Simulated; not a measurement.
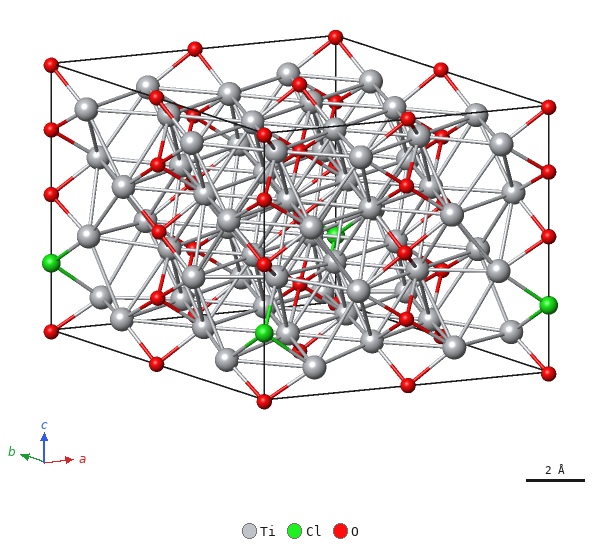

Fig. 1: The structure as given in the input (ball-and-stick view of the cell of the calculation, seen at an oblique angle). An atom can appear more than once, as a periodic image.

**Ti48ClO15: single-point calculation (part 1 of 3)**

The run: single-point calculation of Ti48ClO15 (defect cell, 64 atoms in the cell). Method and program: DFT PBE, scalar-relativistic, plane waves, PAW, spin-polarised.

The structure derives from a Materials Project entry.

Input:
```yaml
crystal:
  lattice:
    - [10.253691, 0.0, 0.0]
    - [-5.126846, 8.879957, 0.0]
    - [0.0, 0.0, 9.822376]
  atoms:
    - { symbol: Ti, position: [0.0001295471, 0.3319014763, 0.3734304358] }
    - { symbol: Ti, position: [0.0002577587, 0.3399332553, 0.8745429685] }
    - { symbol: Ti, position: [-0.0004055695, 0.8236031183, 0.3968156854], spin: 0.2 }
    - { symbol: Ti, position: [-0.0006173696, 0.8339316395, 0.8708408862] }
    - { symbol: Ti, position: [0.5022372872, 0.338313003, 0.3764390164] }
    - { symbol: Ti, position: [0.4977195414, 0.3323201401, 0.8758106515] }
    - { symbol: Ti, position: [0.4980504945, 0.8362183924, 0.3764291563] }
    - { symbol: Ti, position: [0.5027792045, 0.8347528639, 0.8759075552] }
    - { symbol: Ti, position: [0.0006489984, 0.1765409347, 0.1033617657], spin: 0.2 }
    - { symbol: Ti, position: [0.0006697936, 0.166129388, 0.629286019] }
    - { symbol: Ti, position: [-0.0002951625, 0.6680385187, 0.1266541273] }
    - { symbol: Ti, position: [-0.000159734, 0.660118756, 0.6255589029] }
    - { symbol: Ti, position: [0.5020189291, 0.1638499713, 0.1237443078] }
    - { symbol: Ti, position: [0.4973805987, 0.1653109499, 0.6242850743] }
    - { symbol: Ti, position: [0.4979753105, 0.661711238, 0.1237063575] }
    - { symbol: Ti, position: [0.5023746659, 0.6677081241, 0.6242781629] }
    - { symbol: Ti, position: [0.3318498075, -1.39811e-05, 0.3734238191] }
    - { symbol: Ti, position: [0.3397978575, -7.34218e-05, 0.8745326517] }
    - { symbol: Ti, position: [0.3381571513, 0.5018665567, 0.3764374026] }
    - { symbol: Ti, position: [0.3320932864, 0.4973178229, 0.8759355079] }
    - { symbol: Ti, position: [0.8240675198, 0.0005204986, 0.3968556329], spin: 0.2 }
    - { symbol: Ti, position: [0.8345458147, 0.0006447328, 0.8708129531] }
    - { symbol: Ti, position: [0.8361458743, 0.4977791942, 0.3764336345] }
    - { symbol: Ti, position: [0.8346044639, 0.5022400865, 0.8757617779] }
    - { symbol: Ti, position: [0.3320408523, 0.3317367642, 0.1266375587] }
    - { symbol: Ti, position: [0.3398387125, 0.3397573036, 0.625591558] }
    - { symbol: Ti, position: [0.3384097237, 0.8361709389, 0.1236880348] }
    - { symbol: Ti, position: [0.3322565712, 0.8346853114, 0.6242893691] }
    - { symbol: Ti, position: [0.8361969751, 0.3381427375, 0.1237292774] }
    - { symbol: Ti, position: [0.8348960162, 0.3319037976, 0.6242432636] }
    - { symbol: Ti, position: [0.8235164014, 0.8241756934, 0.1033488816], spin: 0.2 }
    - { symbol: Ti, position: [0.8340197953, 0.8345137742, 0.6293337741] }
    - { symbol: Ti, position: [0.1764810198, 0.1759763493, 0.3967200969], spin: 0.2 }
    - { symbol: Ti, position: [0.1660824389, 0.1655490189, 0.8708665885] }
    - { symbol: Ti, position: [0.1638130944, 0.66186756, 0.3763611071] }
    - { symbol: Ti, position: [0.1652035978, 0.6681296454, 0.8758950245] }
    - { symbol: Ti, position: [0.6616755343, 0.1639020703, 0.3764134041] }
    - { symbol: Ti, position: [0.6677634257, 0.1653805677, 0.8758154399] }
    - { symbol: Ti, position: [0.6682039004, 0.6681905173, 0.3734604296] }
    - { symbol: Ti, position: [0.6602022636, 0.6603170985, 0.8745406234] }
    - { symbol: Ti, position: [0.1759174168, -0.000646676, 0.1033430656], spin: 0.2 }
    - { symbol: Ti, position: [0.1656125803, -0.0003899222, 0.6292962854] }
    - { symbol: Ti, position: [0.1638665856, 0.502220825, 0.1236282812] }
    - { symbol: Ti, position: [0.1655134337, 0.4978717071, 0.6242753493] }
    - { symbol: Ti, position: [0.6683279867, 0.000266508, 0.1266476668] }
    - { symbol: Ti, position: [0.6602084573, 1.10152e-05, 0.6255673196] }
    - { symbol: Ti, position: [0.6619200701, 0.498027178, 0.1237652911] }
    - { symbol: Ti, position: [0.6679911809, 0.502696587, 0.6243230245] }
    - { symbol: Cl, position: [1.86106e-05, -7.4088e-06, 0.2500786136], spin: 0.2 }
    - { symbol: O, position: [5.3496e-05, 3.86638e-05, 0.7500718471] }
    - { symbol: O, position: [3.83522e-05, 0.5000191432, 0.2500390732] }
    - { symbol: O, position: [6.36914e-05, 0.5000292046, 0.7500493302] }
    - { symbol: O, position: [0.5000493545, -1.63361e-05, 0.250051624] }
    - { symbol: O, position: [0.5000347592, 3.1693e-06, 0.7500681322] }
    - { symbol: O, position: [0.5000067783, 0.4999833289, 0.2500807893] }
    - { symbol: O, position: [0.5000033806, 0.5000174432, 0.7500749618] }
    - { symbol: O, position: [1.88888e-05, 2.96969e-05, -0.0072605684] }
    - { symbol: O, position: [7.00159e-05, 5.78815e-05, 0.507403414] }
    - { symbol: O, position: [-2.3152e-05, 0.5055113331, 0.0005034135] }
    - { symbol: O, position: [4.67216e-05, 0.4945168979, 0.4995922825] }
    - { symbol: O, position: [0.5055433088, 7.00229e-05, 0.0005150692] }
    - { symbol: O, position: [0.4945082916, 2.91184e-05, 0.4996056106] }
    - { symbol: O, position: [0.4946173615, 0.4945234559, 0.0005323992] }
    - { symbol: O, position: [0.5055782608, 0.5055171005, 0.4996163508] }
magnetization:
  spin_polarized: true
basis:
  ecutwfc: 420
  fft_grid_basis: typed
kpoints:
  mp_grid: { grid: [3, 3, 1] }
hamiltonian:
  xc: pbe
  pseudopotentials: { kind: paw }
scf:
  occupations: { method: gaussian, width: 0.05 }
output:
  forces: true
  stress: false
  eigenvalues: true
  bader: true
  write_density: true
  volumetric_format: npy
  populations: true
```

Command:
```bash
dft run input.yaml --threads 8 --pin off --max-ram 16384MiB --backend cpu --events-out ev --progress --plain --runs-dir out
```

Output:
```
Engine: dft, aarch64-unknown-linux-gnu
Pseudopotentials: kind: paw
Pseudopotential: Ti, paw, valence charge 12, recommended cutoff 420 eV (normal), Ti.paw
Pseudopotential: Cl, paw, valence charge 7, recommended cutoff 420 eV (normal), Cl.paw
Pseudopotential: O, paw, valence charge 6, recommended cutoff 420 eV (normal), O.paw
Functional definition: PBE
  parameter kappa = 0.804
  parameter beta = 0.06672455060314922
  exchange = pbe_x(kappa = kappa, mu = beta*pi^2/3)
  correlation = pbe_c(beta = beta)
Crystal: 64 atoms, lattice volume = 894.350 Å³
Basis set: ecut = 420 eV, 17385 PW (Γ), exchange–correlation on 144×144×144 points (8 copies of the dense FFT grid, shifted against one another)
Bands: 405, of which v1, the nominal top of the filled ones, is band 337 counted from 1 (336 counted from 0)
Symmetry: 1 space group operations
Space group: P1 (ITA 1), of the structure as read, at distance tolerance 9.6e-5 Å
Magnetic group: BNS 1.1 (UNI 1), of the structure as read, at distance tolerance 9.6e-5 Å
k-points: 5 of 9 (time reversal used)
Non-local potential: Ti, projectors of the file, l = 0: 3, l = 1: 2, l = 2: 3, l = 3: 1
Non-local potential: Cl, projectors of the file, l = 0: 2, l = 1: 2, l = 2: 2
Non-local potential: O, projectors of the file, l = 0: 2, l = 1: 2, l = 2: 1
PAW form: soft (Blöchl's): semilocal exchange-correlation on the pseudo side does not see the compensation charge
PAW one-centre angular grid: Ti, 590 points (default); XC on 64 Gauss nodes
PAW one-centre angular grid: Cl, 110 points (default); XC on 64 Gauss nodes
PAW one-centre angular grid: O, 110 points (default); XC on 64 Gauss nodes
Initial density: superposition of atomic densities (chi_scale 0.1, normalization cell, long waves kept (reshape's long-wave potential 0.02 eV rms))
Starting moments: Σ|m| = 1.4 μB on 7 of 64 sites
Initial wavefunctions: pseudopotential atomic-orbital guess
Functional: x = pbe(κ = 0.804, μ = 0.2195149727645171), c = pbe(β = 0.06672455060314922)
SCF iter   1: F=—  HF=-129674.337991 eV  |F-HF|=—  |Δ(HF+E_count)|=         —  Δρ=7.45e-2 (↑7.45e-2 ↓7.39e-2)  dr2=3.54e2  dr2_m=9.08e-2  M=0.112 μB ∫|m|=0.340 μB  β_m=0.30  ethr=3.10e-3  ⟨swp⟩=6.4  Hψ=16862  notcnv=0
Mixer restart at iter 1: flushing history
preconditioner: auto → Kerker (q_TF=auto, 2.602 Å⁻¹)  [metal: Δε(μ)=0.014 eV  Ē_g=5.249 eV  σ=0.050 eV  W_gap=0.16  n_scr=254 (ndim 8)  ℏωp=21.1 eV  f_vac=0.000  D(μ)=62.60/eV (n_scr^D=676)]
spin=Collinear: Kerker preconditioning applied to the charge; magnetization (m = ρ↑ − ρ↓) channel mixes plain (no charge-response kernel on spin).
SCF iter   2: F=—  HF=-129632.401910 eV  |F-HF|=—  |Δ(HF+E_count)|=    4.19e1  Δρ=2.56e-2 (↑2.56e-2 ↓2.51e-2)  dr2=7.45e1  dr2_m=4.69e-2  M=0.095 μB ∫|m|=0.305 μB  β_m=0.36  ethr=3.10e-3  ⟨swp⟩=3.2  Hψ=7906  notcnv=0  defer=396
SCF iter   3: F=—  HF=-129622.276925 eV  |F-HF|=—  |Δ(HF+E_count)|=    1.01e1  Δρ=1.51e-2 (↑1.51e-2 ↓1.49e-2)  dr2=2.90e1  dr2_m=1.47e-2  M=0.082 μB ∫|m|=0.254 μB  β_m=0.55  ethr=3.10e-3  ⟨swp⟩=2.4  Hψ=6230  notcnv=0  defer=429
SCF iter   4: F=—  HF=-129616.212760 eV  |F-HF|=—  |Δ(HF+E_count)|=    6.06e0  Δρ=1.35e-2 (↑1.35e-2 ↓1.35e-2)  dr2=1.45e1  dr2_m=2.49e-4  M=0.013 μB ∫|m|=0.116 μB  β_m=0.48  ethr=3.10e-3  ⟨swp⟩=3.2  Hψ=6483  notcnv=0  defer=393
SCF iter   5: F=—  HF=-129614.911746 eV  |F-HF|=—  |Δ(HF+E_count)|=    1.30e0  Δρ=5.91e-3 (↑5.91e-3 ↓5.86e-3)  dr2=1.91e0  dr2_m=1.64e-4  M=-0.010 μB ∫|m|=0.068 μB  β_m=0.54  ethr=2.15e-3  ⟨swp⟩=3.0  Hψ=5890  notcnv=0  defer=424
SCF iter   6: F=—  HF=-129614.716379 eV  |F-HF|=—  |Δ(HF+E_count)|=   1.95e-1  Δρ=3.24e-3 (↑3.24e-3 ↓3.22e-3)  dr2=8.64e-1  dr2_m=6.78e-5  M=-0.012 μB ∫|m|=0.036 μB  β_m=0.49  ethr=2.84e-4  ⟨swp⟩=2.8  Hψ=5622  notcnv=0  defer=424
SCF iter   7: F=—  HF=-129614.673399 eV  |F-HF|=—  |Δ(HF+E_count)|=   4.30e-2  Δρ=1.30e-3 (↑1.29e-3 ↓1.30e-3)  dr2=1.01e-1  dr2_m=3.94e-5  M=-0.011 μB ∫|m|=0.025 μB  β_m=0.54  ethr=1.28e-4  ⟨swp⟩=2.1  Hψ=4907  notcnv=0  defer=424
SCF iter   8: F=—  HF=-129614.680774 eV  |F-HF|=—  |Δ(HF+E_count)|=   7.38e-3  Δρ=5.53e-4 (↑5.53e-4 ↓5.51e-4)  dr2=1.68e-2  dr2_m=6.86e-6  M=-0.007 μB ∫|m|=0.015 μB  β_m=0.59  ethr=1.50e-5  ⟨swp⟩=2.0  Hψ=5574  notcnv=0  defer=424
SCF iter   9: F=—  HF=-129614.682594 eV  |F-HF|=—  |Δ(HF+E_count)|=   1.82e-3  Δρ=4.90e-4 (↑4.90e-4 ↓4.90e-4)  dr2=1.94e-2  dr2_m=1.25e-6  M=-0.005 μB ∫|m|=0.010 μB  β_m=0.52  ethr=2.50e-6  ⟨swp⟩=2.0  Hψ=5341  notcnv=0  defer=424
SCF iter  10: F=—  HF=-129614.681499 eV  |F-HF|=—  |Δ(HF+E_count)|=   1.10e-3  Δρ=1.45e-4 (↑1.45e-4 ↓1.43e-4)  dr2=1.10e-3  dr2_m=3.64e-7  M=-0.003 μB ∫|m|=0.007 μB  β_m=0.65  ethr=2.50e-6  ⟨swp⟩=2.0  Hψ=4670  notcnv=0  defer=424
SCF iter  11: F=—  HF=-129614.681670 eV  |F-HF|=—  |Δ(HF+E_count)|=   1.71e-4  Δρ=7.42e-5 (↑7.42e-5 ↓7.14e-5)  dr2=4.37e-4  dr2_m=7.64e-8  M=-0.002 μB ∫|m|=0.004 μB  β_m=0.61  ethr=1.63e-7  ⟨swp⟩=2.0  Hψ=5568  notcnv=0  defer=424
SCF iter  12: F=—  HF=-129614.681668 eV  |F-HF|=—  |Δ(HF+E_count)|=   1.84e-6  Δρ=4.70e-5 (↑4.48e-5 ↓4.70e-5)  dr2=1.62e-4  dr2_m=4.54e-8  M=-0.002 μB ∫|m|=0.003 μB  β_m=0.61  ethr=6.50e-8  ⟨swp⟩=2.0  Hψ=5164  notcnv=0  defer=424
SCF iter  13: F=—  HF=-129614.681669 eV  |F-HF|=—  |Δ(HF+E_count)|=   8.14e-7  Δρ=2.24e-5 (↑2.22e-5 ↓2.24e-5)  dr2=5.59e-5  dr2_m=2.38e-8  M=-0.001 μB ∫|m|=0.003 μB  β_m=0.62  ethr=2.41e-8  ⟨swp⟩=2.0  Hψ=4712  notcnv=0  defer=424
SCF iter  14: F=—  HF=-129614.681600 eV  |F-HF|=—  |Δ(HF+E_count)|=   6.86e-5  Δρ=1.58e-5 (↑1.58e-5 ↓1.54e-5)  dr2=1.68e-5  dr2_m=1.18e-8  M=-0.001 μB ∫|m|=0.002 μB  β_m=0.60  ethr=8.31e-9  ⟨swp⟩=2.0  Hψ=5348  notcnv=0  defer=424
SCF iter  15: F=—  HF=-129614.681599 eV  |F-HF|=—  |Δ(HF+E_count)|=   8.56e-7  Δρ=1.26e-5 (↑1.26e-5 ↓1.25e-5)  dr2=1.33e-5  dr2_m=6.46e-9  M=-0.001 μB ∫|m|=0.001 μB  β_m=0.50  ethr=2.50e-9  ⟨swp⟩=2.0  Hψ=4832  notcnv=0  defer=424
SCF iter  16: F=—  HF=-129614.681599 eV  |F-HF|=—  |Δ(HF+E_count)|=   4.89e-7  Δρ=5.17e-6 (↑5.17e-6 ↓5.02e-6)  dr2=2.20e-6  dr2_m=3.95e-9  M=-0.001 μB ∫|m|=0.001 μB  β_m=0.63  ethr=1.98e-9  ⟨swp⟩=2.0  Hψ=4190  notcnv=0  defer=424
SCF iter  17: F=—  HF=-129614.681599 eV  |F-HF|=—  |Δ(HF+E_count)|=   2.75e-9  Δρ=4.92e-6 (↑4.91e-6 ↓4.92e-6)  dr2=2.18e-6  dr2_m=1.77e-9  M=-0.000 μB ∫|m|=0.001 μB  β_m=0.51  ethr=3.27e-10  ⟨swp⟩=2.0  Hψ=4870  notcnv=0  defer=424
SCF iter  18: F=—  HF=-129614.681599 eV  |F-HF|=—  |Δ(HF+E_count)|=   1.11e-7  Δρ=2.20e-6 (↑2.01e-6 ↓2.20e-6)  dr2=3.94e-7  dr2_m=1.09e-9  M=-0.000 μB ∫|m|=0.001 μB  β_m=0.47  ethr=3.23e-10  ⟨swp⟩=2.0  Hψ=4654  notcnv=0  defer=424
SCF iter  19: F=—  HF=-129614.681599 eV  |F-HF|=—  |Δ(HF+E_count)|=   2.54e-8  Δρ=1.37e-6 (↑1.12e-6 ↓1.37e-6)  dr2=1.48e-7  dr2_m=5.07e-10  M=-0.000 μB ∫|m|=0.000 μB  β_m=0.57  ethr=5.85e-11  ⟨swp⟩=2.0  Hψ=4918  notcnv=0  defer=424
SCF iter  20: F=-129614.681599 eV  HF=-129614.681599 eV  |F-HF|=6.61e-8  |Δ(HF+E_count)|=   6.93e-9  Δρ=9.13e-7 (↑7.46e-7 ↓9.13e-7)  dr2=7.18e-8  dr2_m=2.05e-10  M=-0.000 μB ∫|m|=0.000 μB  ethr=1.49e-11  ⟨swp⟩=14.1  Hψ=15333  notcnv=0
SCF 1 converged in 20 iterations: F = -129614.681599 eV  dr2 = 7.18e-8
  greatest PAW one-centre occupation: 0.999 electrons in one spin orbital (limit 2), on the Ti atom at site 33 (counted from 0), in its partial waves of l = 0
```

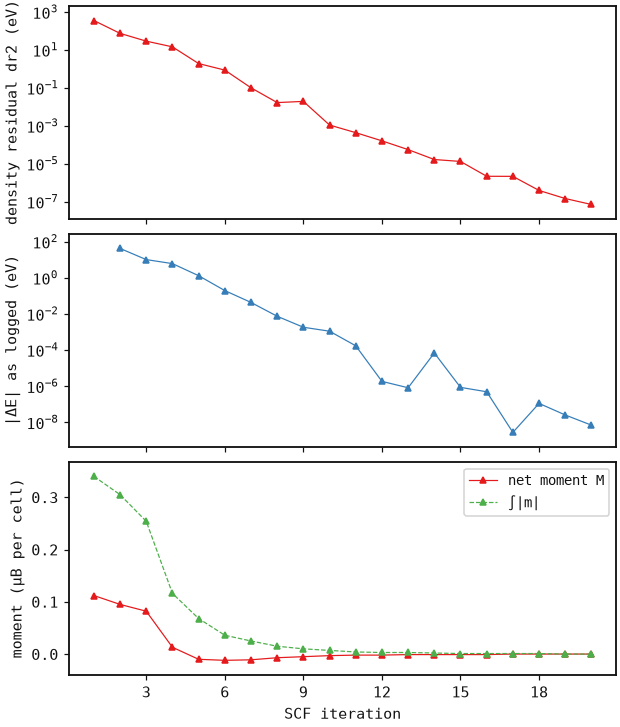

Fig. 2: Convergence of the self-consistent field: density residual dr2, size of the energy change and magnetic moment against the SCF iteration. The residual falls almost steadily, with no more than small rises. The net moment goes from 0.1 to 0.0 μB per cell, and ∫|m| falls to zero.

Run time: the run behind this (64 atoms in its input) took 6.2 min (wall time) on 8 threads of Arm Neoverse V2, with a peak memory of 9.8 GiB. The host was shared, and the program was a development build.
